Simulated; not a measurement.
# Ti (P6_3/mmc, 2 atoms in the cell): optical mode 1 E2g against strain, fitted and tested on a withheld row

System: Ti (P6_3/mmc, 2 atoms in the cell), 2 Ti in the cell. From the study “Ti (P6_3/mmc, 2 atoms in the cell): modes against uniaxial strain along c”.

Method: DFT PBEsol, scalar-relativistic, plane waves, PAW; PAW set soft_1. Settings shared by all rows: cutoff 420 eV. These are harmonic frequencies at zero temperature: anharmonic shifts, linewidths and thermal expansion are left out. The PAW files were made for PBE; the program adapts parts of them to the functional of the run, but their partial waves stay those of PBE, an approximation that was not tested in this session. Only the zone centre was solved, so an instability at another wavevector cannot show here.

Optical modes are counted from below at rest and tracked from member to member by their patterns, and modes that stay within 0.3 cm⁻¹ of each other stand once; labels, where given, are those at rest; the edges not held and the atoms are relaxed in each cell; all runs use 18×18×12 k points and Methfessel-Paxton smearing of 0.2 eV.

Computed values, one withheld:

```
strain (%)  optical mode 1 E2g (cm⁻¹)
        -4                     132.35
        -3                          ?
        -2                     130.40
        -1                     129.22
         0                     127.75
         1                     125.95
         2                     123.92
         3                     121.82
         4                     119.64
```

What optical mode 1 E2g should the row at strain = -3 % hold? Fit a suitable law to the other rows.

**Law.** A mode that keeps its pattern shifts smoothly with strain, linearly at first; a cubic holds the slope and its change. In symbols, ω = c0 + c1 x + c2 x² + c3 x³, x in %, with optical mode 1 E2g in cm⁻¹.

**Fit.** Least squares on 8 rows gives c0 = 127.663, c1 = -1.6421, c2 = -0.10624 and c3 = 0.0032137.

```csv
strain (%),computed,fit,computed − fit
-4,132.35,132.326,0.024
-2,130.40,130.497,-0.097
-1,129.22,129.196,0.024
0,127.75,127.663,0.087
1,125.95,125.918,0.032
2,123.92,123.980,-0.060
3,121.82,121.867,-0.047
4,119.64,119.600,0.040
```

At zero strain the mode shifts by -1.64 cm⁻¹, or -1.29 %, for each percent of strain.

**Prediction.** At strain = -3 % the law predicts 131.546 cm⁻¹. The computed value is 131.43 cm⁻¹, 0.116 below the prediction (0.1 % of it). The row lies between fitted rows, so this is an interpolation. The miss is 2 times the rms residual of the fit, 0.057.

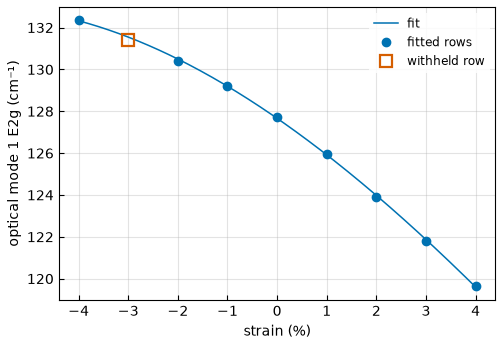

The rows, the fitted law and the withheld row.

Wall times in the study that this comes from, which may hold more runs than are used here (PBEsol, Ti, 2 atoms, cutoff 420 eV), all on 4 threads of Arm Neoverse V2, shared host:

| run | k-mesh | runs | wall time |
| --- | --- | --- | --- |
| cell relaxation | 18×18×10 | 1 | 8.6 s |
| cell relaxation | 18×18×12 | 9 | 5.4 to 23 s each |
| DFPT phonons | 18×18×12 | 9 | 21 to 22 s each |

[Logs are printed without paths, hosts, clocks, repeated set-up lines and the standing remarks that a program may print on its own settings, such as how far it seeks lower states.]

[Hosts, paths, dates, database ids (printed as entryN), source tags and the programs' standing remarks are cut or masked in the printed files.]
